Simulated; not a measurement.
## Run report: B$_{2}$SiNH$_{5}$, molecular dynamics (part 1 of 3)

System: B$_{2}$SiNH$_{5}$.
Method: RKS revPBE-d4/def2-SVP.

The geometry comes from this level: PBE0-D4/def2-TZVP. Figures and captions count atoms from 1; the log counts them from 0 in places.

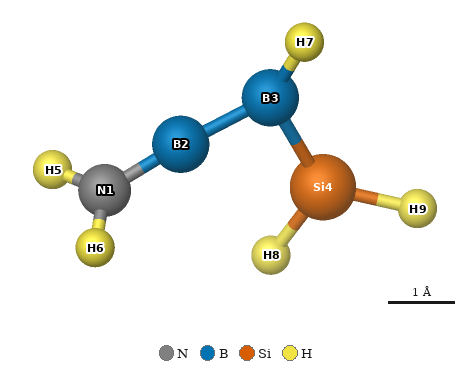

*The starting structure (ball-and-stick view, seen at a tilt; atoms are numbered from 1 in the order of the input).*

Bond lengths as drawn: B–B 1.55 Å, B–H 1.19 Å, B–N 1.37 Å, B–Si 1.86 Å, H–N 1.01 Å and H–Si 1.49 Å.

### Input file
```yaml
crystal:
  periodic: [false, false, false]
  atoms:
    - {symbol: N, position_ang: [-0.645027, 1.208839, -1.286896]}
    - {symbol: B, position_ang: [0.333518, 0.517533, -0.632770]}
    - {symbol: B, position_ang: [1.332134, -0.357591, 0.159262]}
    - {symbol: Si, position_ang: [-0.007388, -1.148977, 1.182054]}
    - {symbol: H, position_ang: [-0.866251, 1.049631, -2.256855]}
    - {symbol: H, position_ang: [-1.201626, 1.926193, -0.852083]}
    - {symbol: H, position_ang: [2.497655, -0.309521, 0.383694]}
    - {symbol: H, position_ang: [-1.443406, -1.063625, 0.800528]}
    - {symbol: H, position_ang: [0.088991, -1.868682, 2.486068]}
basis:
  gaussian: {orbitals: def2-SVP}
hamiltonian: {xc: {name: revPBE}, dispersion: d4}
md: {timestep: 1 fs, n_steps: 50, ensemble: nvt_langevin, temperature: 700, initial_velocities: maxwell_boltzmann, friction: 0.01, seed: 218}
```

Machine: 2 threads of Arm Neoverse V2, 23 GiB of memory available, shared host.

Launched with:
```bash
dft run in.yaml --threads 2 --pin off --events-out ev --progress --plain --max-ram 4352MiB
```

### Log
```
Functional definition: revPBE
  name "revPBE"
  cite "Zhang & Yang, Phys. Rev. Lett. 80, 890 (1998) doi:10.1103/PhysRevLett.80.890"
  cite "Perdew, Burke & Ernzerhof, Phys. Rev. Lett. 77, 3865 (1996) doi:10.1103/PhysRevLett.77.3865"
  parameter kappa = 1.245
  parameter beta = 0.06672455060314922
  exchange = pbe_x(kappa = kappa, mu = beta*pi^2/3)
  correlation = pbe_c(beta = beta)
966 factors; their error is unknown
mean field evaluation 1: about -10781.7623 eV, gradient 6.5e1 eV
mean field evaluation 2: about -10749.3990 eV, gradient 1.1e2 eV
mean field evaluation 4: about -10792.5442 eV, gradient 1.5e1 eV
mean field evaluation 8: about -10793.4503 eV, gradient 2.3e-1 eV
mean field evaluation 16: about -10793.3959 eV, gradient 7.0e-4 eV
mean field -10793.39592810 eV, -396.6499843312 hartree, gradient 2.9e-5 eV, S^2 0.000000; 0 other end points of the search recorded, 0 dependent functions left out
the calculation of the forces begins
reference -10793.39597211 eV, -396.6499859484 hartree; 18, 18 occupied and 67, 67 virtual orbitals, 966 factors
md step     0: t =     0.00 fs  T =   622.2 K  F+E_penalty+E_count = -10793.93117632 eV  E_kin = 0.723856 eV  (29 SCF iters)
these checks for a lower state are left out or cut short: starts, cluster_reference, orbital_swaps, neighbouring_geometries, increment
966 factors; their error is unknown
mean field -10793.35542941 eV, -396.6484960318 hartree, gradient 1.0e-5 eV, S^2 0.000000; 0 other end points of the search recorded, 0 dependent functions left out
the calculation of the forces begins
reference -10793.35547404 eV, -396.6484976720 hartree; 18, 18 occupied and 67, 67 virtual orbitals, 966 factors
md step     1: t =     1.00 fs  T =   631.2 K  F+E_penalty+E_count = -10793.89180601 eV  E_kin = 0.734255 eV  (31 SCF iters, 5 dispersion substeps)
[... from here on the SCF iterations and repeated set-up lines of each step are left out, up to the last step ...]
md step     2: t =     2.00 fs  T =   552.0 K  F+E_penalty+E_count = -10793.75952426 eV  E_kin = 0.642151 eV  (31 SCF iters, 5 dispersion substeps)
md step     3: t =     3.00 fs  T =   491.6 K  F+E_penalty+E_count = -10793.65807227 eV  E_kin = 0.571871 eV  (31 SCF iters, 5 dispersion substeps)
md step     4: t =     4.00 fs  T =   462.2 K  F+E_penalty+E_count = -10793.64040189 eV  E_kin = 0.537720 eV  (31 SCF iters, 5 dispersion substeps)
md step     5: t =     5.00 fs  T =   533.7 K  F+E_penalty+E_count = -10793.68101908 eV  E_kin = 0.620823 eV  (31 SCF iters, 5 dispersion substeps)
md step     6: t =     6.00 fs  T =   440.4 K  F+E_penalty+E_count = -10793.67027427 eV  E_kin = 0.512357 eV  (31 SCF iters, 5 dispersion substeps)
md step     7: t =     7.00 fs  T =   339.1 K  F+E_penalty+E_count = -10793.54239572 eV  E_kin = 0.394501 eV  (33 SCF iters, 5 dispersion substeps)
md step     8: t =     8.00 fs  T =   301.0 K  F+E_penalty+E_count = -10793.47127371 eV  E_kin = 0.350206 eV  (32 SCF iters, 5 dispersion substeps)
md step     9: t =     9.00 fs  T =   298.9 K  F+E_penalty+E_count = -10793.55779917 eV  E_kin = 0.347730 eV  (31 SCF iters, 5 dispersion substeps)
md step    10: t =    10.00 fs  T =   276.0 K  F+E_penalty+E_count = -10793.53898461 eV  E_kin = 0.321080 eV  (31 SCF iters, 5 dispersion substeps)
md step    11: t =    11.00 fs  T =   196.5 K  F+E_penalty+E_count = -10793.44539132 eV  E_kin = 0.228619 eV  (32 SCF iters, 5 dispersion substeps)
md step    12: t =    12.00 fs  T =   185.3 K  F+E_penalty+E_count = -10793.39748371 eV  E_kin = 0.215582 eV  (32 SCF iters, 5 dispersion substeps)
md step    13: t =    13.00 fs  T =   190.5 K  F+E_penalty+E_count = -10793.40693985 eV  E_kin = 0.221572 eV  (32 SCF iters, 5 dispersion substeps)
md step    14: t =    14.00 fs  T =   245.4 K  F+E_penalty+E_count = -10793.46826591 eV  E_kin = 0.285496 eV  (31 SCF iters, 5 dispersion substeps)
md step    15: t =    15.00 fs  T =   297.3 K  F+E_penalty+E_count = -10793.53149050 eV  E_kin = 0.345916 eV  (32 SCF iters, 5 dispersion substeps)
md step    16: t =    16.00 fs  T =   292.9 K  F+E_penalty+E_count = -10793.51383579 eV  E_kin = 0.340763 eV  (32 SCF iters, 5 dispersion substeps)
md step    17: t =    17.00 fs  T =   274.4 K  F+E_penalty+E_count = -10793.49422093 eV  E_kin = 0.319244 eV  (32 SCF iters, 5 dispersion substeps)
md step    18: t =    18.00 fs  T =   357.7 K  F+E_penalty+E_count = -10793.59488895 eV  E_kin = 0.416184 eV  (30 SCF iters, 5 dispersion substeps)
md step    19: t =    19.00 fs  T =   423.6 K  F+E_penalty+E_count = -10793.69603857 eV  E_kin = 0.492808 eV  (31 SCF iters, 5 dispersion substeps)
md step    20: t =    20.00 fs  T =   445.4 K  F+E_penalty+E_count = -10793.71156515 eV  E_kin = 0.518179 eV  (31 SCF iters, 5 dispersion substeps)
md step    21: t =    21.00 fs  T =   480.3 K  F+E_penalty+E_count = -10793.69634812 eV  E_kin = 0.558769 eV  (31 SCF iters, 5 dispersion substeps)
md step    22: t =    22.00 fs  T =   508.6 K  F+E_penalty+E_count = -10793.70313027 eV  E_kin = 0.591728 eV  (31 SCF iters, 5 dispersion substeps)
md step    23: t =    23.00 fs  T =   577.8 K  F+E_penalty+E_count = -10793.75474014 eV  E_kin = 0.672129 eV  (31 SCF iters, 5 dispersion substeps)
md step    24: t =    24.00 fs  T =   628.3 K  F+E_penalty+E_count = -10793.81220188 eV  E_kin = 0.730936 eV  (31 SCF iters, 5 dispersion substeps)
md step    25: t =    25.00 fs  T =   644.9 K  F+E_penalty+E_count = -10793.80363997 eV  E_kin = 0.750264 eV  (31 SCF iters, 5 dispersion substeps)
md step    26: t =    26.00 fs  T =   551.3 K  F+E_penalty+E_count = -10793.70210102 eV  E_kin = 0.641298 eV  (32 SCF iters, 5 dispersion substeps)
md step    27: t =    27.00 fs  T =   528.2 K  F+E_penalty+E_count = -10793.65652539 eV  E_kin = 0.614463 eV  (31 SCF iters, 5 dispersion substeps)
md step    28: t =    28.00 fs  T =   554.4 K  F+E_penalty+E_count = -10793.66355335 eV  E_kin = 0.645006 eV  (31 SCF iters, 5 dispersion substeps)
md step    29: t =    29.00 fs  T =   501.8 K  F+E_penalty+E_count = -10793.60557174 eV  E_kin = 0.583769 eV  (31 SCF iters, 5 dispersion substeps)
md step    30: t =    30.00 fs  T =   398.8 K  F+E_penalty+E_count = -10793.51565389 eV  E_kin = 0.463901 eV  (31 SCF iters, 5 dispersion substeps)
md step    31: t =    31.00 fs  T =   331.2 K  F+E_penalty+E_count = -10793.45743351 eV  E_kin = 0.385267 eV  (32 SCF iters, 5 dispersion substeps)
md step    32: t =    32.00 fs  T =   336.1 K  F+E_penalty+E_count = -10793.45437659 eV  E_kin = 0.390948 eV  (31 SCF iters, 5 dispersion substeps)
md step    33: t =    33.00 fs  T =   388.6 K  F+E_penalty+E_count = -10793.49622395 eV  E_kin = 0.452081 eV  (31 SCF iters, 5 dispersion substeps)
md step    34: t =    34.00 fs  T =   341.2 K  F+E_penalty+E_count = -10793.50979310 eV  E_kin = 0.396876 eV  (31 SCF iters, 5 dispersion substeps)
md step    35: t =    35.00 fs  T =   358.5 K  F+E_penalty+E_count = -10793.48117558 eV  E_kin = 0.417018 eV  (32 SCF iters, 5 dispersion substeps)
md step    36: t =    36.00 fs  T =   370.1 K  F+E_penalty+E_count = -10793.49381553 eV  E_kin = 0.430607 eV  (31 SCF iters, 5 dispersion substeps)
md step    37: t =    37.00 fs  T =   448.3 K  F+E_penalty+E_count = -10793.57866257 eV  E_kin = 0.521472 eV  (31 SCF iters, 5 dispersion substeps)
md step    38: t =    38.00 fs  T =   520.1 K  F+E_penalty+E_count = -10793.64160877 eV  E_kin = 0.605031 eV  (30 SCF iters, 5 dispersion substeps)
md step    39: t =    39.00 fs  T =   502.7 K  F+E_penalty+E_count = -10793.67849789 eV  E_kin = 0.584819 eV  (31 SCF iters, 5 dispersion substeps)
md step    40: t =    40.00 fs  T =   554.4 K  F+E_penalty+E_count = -10793.72929859 eV  E_kin = 0.644916 eV  (31 SCF iters, 5 dispersion substeps)
md step    41: t =    41.00 fs  T =   600.1 K  F+E_penalty+E_count = -10793.77863990 eV  E_kin = 0.698080 eV  (31 SCF iters, 5 dispersion substeps)
md step    42: t =    42.00 fs  T =   592.2 K  F+E_penalty+E_count = -10793.81276883 eV  E_kin = 0.688949 eV  (31 SCF iters, 5 dispersion substeps)
md step    43: t =    43.00 fs  T =   658.1 K  F+E_penalty+E_count = -10793.82180630 eV  E_kin = 0.765542 eV  (32 SCF iters, 5 dispersion substeps)
md step    44: t =    44.00 fs  T =   593.2 K  F+E_penalty+E_count = -10793.78947728 eV  E_kin = 0.690040 eV  (31 SCF iters, 5 dispersion substeps)
md step    45: t =    45.00 fs  T =   539.5 K  F+E_penalty+E_count = -10793.74742188 eV  E_kin = 0.627591 eV  (31 SCF iters, 5 dispersion substeps)
md step    46: t =    46.00 fs  T =   554.8 K  F+E_penalty+E_count = -10793.71336465 eV  E_kin = 0.645394 eV  (32 SCF iters, 5 dispersion substeps)
md step    47: t =    47.00 fs  T =   499.7 K  F+E_penalty+E_count = -10793.66667939 eV  E_kin = 0.581309 eV  (32 SCF iters, 5 dispersion substeps)
md step    48: t =    48.00 fs  T =   445.7 K  F+E_penalty+E_count = -10793.60031843 eV  E_kin = 0.518511 eV  (32 SCF iters, 5 dispersion substeps)
md step    49: t =    49.00 fs  T =   425.9 K  F+E_penalty+E_count = -10793.55051744 eV  E_kin = 0.495409 eV  (32 SCF iters, 5 dispersion substeps)
these checks for a lower state are left out or cut short: starts, cluster_reference, orbital_swaps, neighbouring_geometries, increment
966 factors; their error is unknown
mean field -10793.01125224 eV, -396.6358477539 hartree, gradient 9.5e-6 eV, S^2 0.000000; 0 other end points of the search recorded, 0 dependent functions left out
the calculation of the forces begins
reference -10793.01129844 eV, -396.6358494519 hartree; 18, 18 occupied and 67, 67 virtual orbitals, 966 factors
966 factors; their error is unknown
mean field evaluation 416: about -10791.8726 eV, gradient 1.7e1 eV
mean field -10793.01125224 eV, -396.6358477539 hartree, gradient 1.0e-5 eV, S^2 0.000000; 1 other end points of the search recorded, 0 dependent functions left out
the calculation of the forces begins
reference -10793.01129844 eV, -396.6358494519 hartree; 18, 18 occupied and 67, 67 virtual orbitals, 966 factors
md step    50: t =    50.00 fs  T =   434.3 K  F+E_penalty+E_count = -10793.53291818 eV  E_kin = 0.505182 eV  (31 SCF iters, 5 dispersion substeps)
```

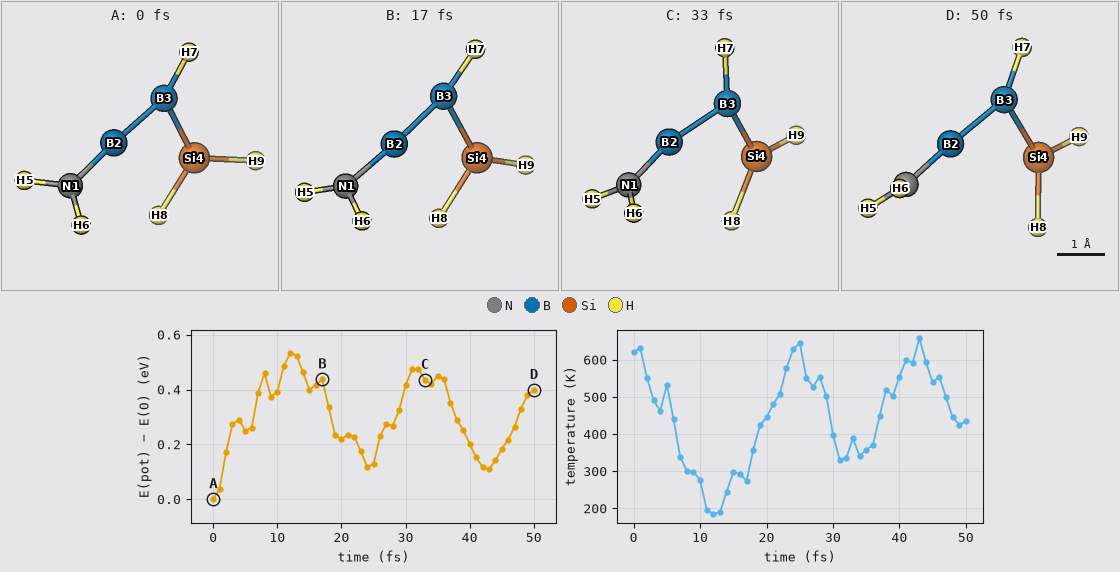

*Frames of the molecular dynamics (ball-and-stick, seen at a tilt) above the curves, on which the letters mark them.*

The trajectory kept here has 51 frames over 50 fs. The temperature starts at 622 K, ranges from 185 to 658 K and averages 487 K over the second half. The potential energy ends 0.398 eV above its first value. After an unweighted best fit of the last frame on the first, the root-mean-square displacement is 0.54 Å, and H6 has moved furthest (0.94 Å).

```
Total energy: -10793.53296438 eV, -396.6550203217 hartree
Atom 0 at    -0.707485     1.365923    -1.361212 Å, force    -1.838092     1.016213    -1.708659 eV/Å
Atom 1 at     0.215189     0.679978    -0.636734 Å, force     1.026500    -1.400029     0.485351 eV/Å
Atom 2 at     1.231352    -0.135674     0.258338 Å, force    -0.873713    -1.410745     0.928299 eV/Å
Atom 3 at    -0.114038    -1.264423     1.205959 Å, force     0.927523     1.189862    -0.368318 eV/Å
Atom 4 at    -1.469132     1.081826    -2.057597 Å, force     1.404692    -0.058933     1.288984 eV/Å
Atom 5 at    -0.580518     2.386809    -1.444289 Å, force    -0.071961    -0.144151     0.218027 eV/Å
Atom 6 at     2.278875    -0.800176     0.374076 Å, force    -0.336487     0.740621    -0.508736 eV/Å
Atom 7 at    -1.541425    -0.929949     1.520498 Å, force    -0.229432    -0.003995    -0.123507 eV/Å
Atom 8 at     0.218733    -2.566780     1.915914 Å, force    -0.009031     0.071156    -0.211442 eV/Å
Dipole moment:    -0.552023     0.445290    -0.530174 e Å
```

### Trajectory as extended XYZ (Å, eV, eV/Å), 51 frames, from step=0 to step=50
```
9
Properties=species:S:1:pos:R:3:forces:R:3 step=0 time_fs=0.0 energy=-10793.93118 temperature=622.2
N    -0.6450    1.2088   -1.2869    0.0020  -0.0339   0.0534
B     0.3335    0.5175   -0.6328    0.1969   0.1176  -0.1397
B     1.3321   -0.3576    0.1593    0.2343  -0.1389  -0.0408
Si   -0.0074   -1.1490    1.1821   -0.0403  -0.1766   0.1317
H    -0.8663    1.0496   -2.2569   -0.1584  -0.0963  -0.6676
H    -1.2016    1.9262   -0.8521   -0.3980   0.4982   0.2799
H     2.4977   -0.3095    0.3837    0.5108   0.0011   0.1062
H    -1.4434   -1.0636    0.8005   -0.3602   0.0096  -0.0675
H     0.0890   -1.8687    2.4861    0.0129  -0.1809   0.3444
9
Properties=species:S:1:pos:R:3:forces:R:3 step=1 time_fs=1.0 energy=-10793.89181 temperature=631.2
N    -0.6444    1.2098   -1.2896   -0.8697  -0.1703  -2.2958
B     0.3254    0.5267   -0.6309    0.6422  -0.2306   0.0080
B     1.3365   -0.3528    0.1539    0.2663  -0.1543   0.1723
Si   -0.0050   -1.1543    1.1863   -0.2450   0.0838  -0.3228
H    -0.9208    1.0531   -2.3076    0.5420   0.1320   1.5310
H    -1.1991    1.9281   -0.8605   -0.4813   0.6195   0.3906
H     2.5040   -0.3282    0.4294    0.2421   0.0397  -0.0366
H    -1.4474   -1.0444    0.7795   -0.1496  -0.0330   0.0184
H     0.0575   -1.8891    2.4692    0.0530  -0.2868   0.5350
9
Properties=species:S:1:pos:R:3:forces:R:3 step=2 time_fs=2.0 energy=-10793.75952 temperature=552.0
N    -0.6447    1.2113   -1.2937   -1.7757   0.1825  -3.3537
B     0.3174    0.5367   -0.6283    1.0261  -0.5454   0.1386
B     1.3406   -0.3489    0.1488    0.3653  -0.1668   0.4045
Si   -0.0030   -1.1597    1.1899   -0.4526   0.3173  -0.7012
H    -0.9731    1.0611   -2.3458    1.0626   0.1904   2.6815
H    -1.2005    1.9386   -0.8632   -0.2895   0.3812   0.2758
H     2.5113   -0.3480    0.4762   -0.0780   0.0880  -0.2139
H    -1.4529   -1.0236    0.7601    0.0606  -0.0828   0.1073
H     0.0257   -1.9082    2.4566    0.0813  -0.3644   0.6610
9
Properties=species:S:1:pos:R:3:forces:R:3 step=3 time_fs=3.0 energy=-10793.65807 temperature=491.6
N    -0.6456    1.2138   -1.3007   -2.4547   0.7254  -3.3810
B     0.3109    0.5460   -0.6246    1.2422  -0.7457   0.1770
B     1.3438   -0.3453    0.1451    0.5783  -0.2063   0.6640
Si   -0.0011   -1.1649    1.1932   -0.6131   0.4729  -0.9187
H    -1.0194    1.0706   -2.3573    1.3608   0.1431   2.9910
H    -1.2007    1.9544   -0.8593    0.0338  -0.0367   0.0417
H     2.5218   -0.3735    0.5191   -0.4541   0.1550  -0.4215
H    -1.4547   -1.0023    0.7443    0.1986  -0.1258   0.1743
H    -0.0089   -1.9283    2.4498    0.1083  -0.3820   0.6732
9
Properties=species:S:1:pos:R:3:forces:R:3 step=4 time_fs=4.0 energy=-10793.64040 temperature=462.2
N    -0.6474    1.2161   -1.3108   -2.7851   1.3108  -2.6193
B     0.3053    0.5535   -0.6205    1.2945  -0.8221   0.1317
B     1.3466   -0.3411    0.1423    0.8002  -0.2810   0.9329
Si    0.0007   -1.1698    1.1959   -0.6994   0.5652  -1.0095
H    -1.0508    1.0785   -2.3400    1.3942   0.0372   2.6376
H    -1.1987    1.9741   -0.8518    0.3989  -0.5348  -0.2591
H     2.5327   -0.3990    0.5569   -0.7955   0.2339  -0.6274
H    -1.4517   -0.9808    0.7334    0.2494  -0.1563   0.2076
H    -0.0464   -1.9510    2.4453    0.1429  -0.3529   0.6053
9
Properties=species:S:1:pos:R:3:forces:R:3 step=5 time_fs=5.0 energy=-10793.68102 temperature=533.7
N    -0.6502    1.2191   -1.3229   -2.5135   1.7941  -1.0616
B     0.3004    0.5598   -0.6178    1.2626  -0.8366   0.0558
B     1.3501   -0.3362    0.1396    0.8323  -0.3594   1.1547
Si    0.0014   -1.1745    1.1982   -0.6963   0.5977  -0.9950
H    -1.0651    1.0876   -2.2976    1.0277  -0.1615   1.4614
H    -1.1894    1.9942   -0.8441    0.6343  -0.8982  -0.4995
H     2.5350   -0.4191    0.5896   -0.9482   0.3047  -0.7790
H    -1.4434   -0.9599    0.7234    0.2179  -0.1775   0.2168
H    -0.0848   -1.9769    2.4439    0.1832  -0.2632   0.4464
```

Cost: the run behind this (9 atoms in its input) took 57 s on 2 threads of Arm Neoverse V2. The machine was shared, so the time is rough. The program was a development build.
